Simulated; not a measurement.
**H2: single-point calculation**

- system: H2
- method: RKS B2PLYP (frozen core)/def2-TZVPPD

The geometry is one partner of a complex, in the basis of both. The input adds 3 ghost centres (basis functions without nuclei or electrons, not drawn) at the places of a partner molecule, so the energy is that in the basis of the pair. The geometry comes from this level: PBE0-D4/def2-TZVP.

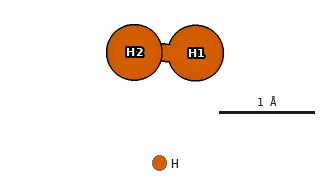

The input geometry (ball-and-stick view, seen at a tilt; atoms are numbered from 1 in the order of the input). Bond lengths as drawn: H–H 0.75 Å.

### Input
```yaml
crystal:
  periodic: [false, false, false]
  atoms:
    - {symbol: H, position_ang: [-0.149363, 0.155553, -1.777686]}
    - {symbol: H, position_ang: [-0.124090, -0.056059, -2.494342]}
basis:
  gaussian:
    orbitals: "def2-TZVPPD.json"
    ghost_atoms:
      - {symbol: Se, position_ang: [-0.107140, 0.619783, 1.477049]}
      - {symbol: H, position_ang: [-0.809313, -0.667940, 1.456097]}
      - {symbol: H, position_ang: [1.189906, -0.051238, 1.338782]}
hamiltonian: {xc: {name: B2PLYP}}
```

Launch command:
```bash
dft run in.yaml --threads 2 --pin off --events-out ev --progress --plain --max-ram 5222MiB
```

### Output
```
Functional definition: B2PLYP
  name "B2PLYP"
  cite "Grimme, J. Chem. Phys. 124, 034108 (2006) doi:10.1063/1.2148954"
  cite "Becke, Phys. Rev. A 38, 3098 (1988) doi:10.1103/PhysRevA.38.3098"
  cite "Lee, Yang & Parr, Phys. Rev. B 37, 785 (1988) doi:10.1103/PhysRevB.37.785"
  parameter a = 0.53
  parameter c = 0.27
  exchange = (1 - a)*b88_x + a*exact_x
  correlation = (1 - c)*lyp_c + c*(mp2_os + mp2_ss)
668 factors; integrals over basis functions are off by at most 9.8e-4 eV
mean field evaluation 1: about -31.5459 eV, gradient 2.6e0 eV
mean field evaluation 2: about -31.5453 eV, gradient 2.6e0 eV
mean field evaluation 4: about -31.5590 eV, gradient 1.5e-2 eV
mean field evaluation 8: about -31.5590 eV, gradient 8.6e-6 eV
mean field -31.55901131 eV, -1.1597722740 hartree, gradient 9.6e-6 eV, S^2 0.000000; 0 other end points of the search recorded, 0 dependent functions left out
reference -31.55909632 eV, -1.1597753982 hartree; 1, 1 occupied and 124, 124 virtual orbitals, 668 factors
second order -1.02740654 eV of doubles, -0.00000000 eV of singles
Total energy: -31.83649608 eV, -1.1699696515 hartree
```

### Results in brief

| quantity | value |
| --- | --- |
| outcome | converged |
| total energy | −31.8365 eV |
| mean-field energy | −31.5591 eV |
| SCF solution under orbital rotations | stable |
| hardware | 2 threads of Arm Neoverse V1, 23 GiB of memory available, shared host |
| wall time | 0.95 s (CPU time 1.8 s) |
| peak memory | 0.31 GiB |
